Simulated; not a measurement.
# Atoms in Ba₂NiWO₆

Ba₂NiWO₆ (space group Fm3̄m, No. 225), with a = 8.043 Å. Cell and atoms were relaxed with PBEsol+U.

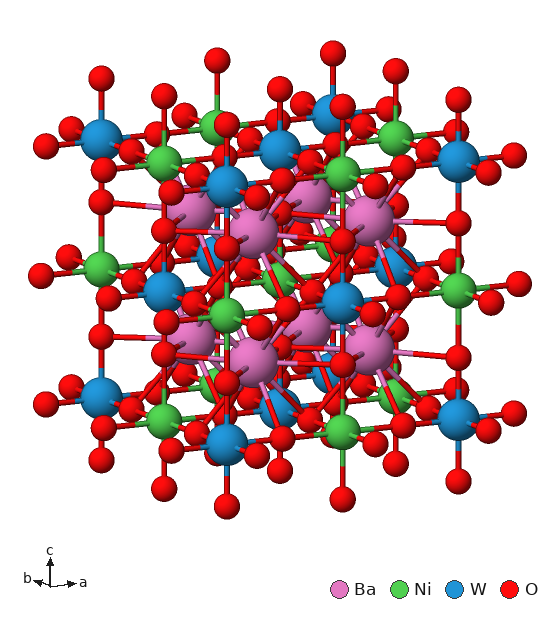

Atoms beyond the cell are drawn where they complete the neighbours of those inside.

**By how many O atoms is Ba surrounded, and in which shape?** Twelve O, at the corners of a cuboctahedron, 2.84 Å away.

**By how many O atoms is Ni surrounded, and in which shape?** Six O, at the corners of a regular octahedron, 2.10 Å away.

**By how many O atoms is W surrounded, and in which shape?** Six O, at the corners of a regular octahedron, 1.93 Å away.

**And seen from O: to which atoms is it bound?** To four Ba, one Ni and one W.

Run time: 38 s on 4 threads of Arm Neoverse V2, shared host (cell relaxation, PBEsol+U, spin-polarised, Ba2NiWO6, 10 atoms, k-mesh 6×6×6, cutoff 420 eV).
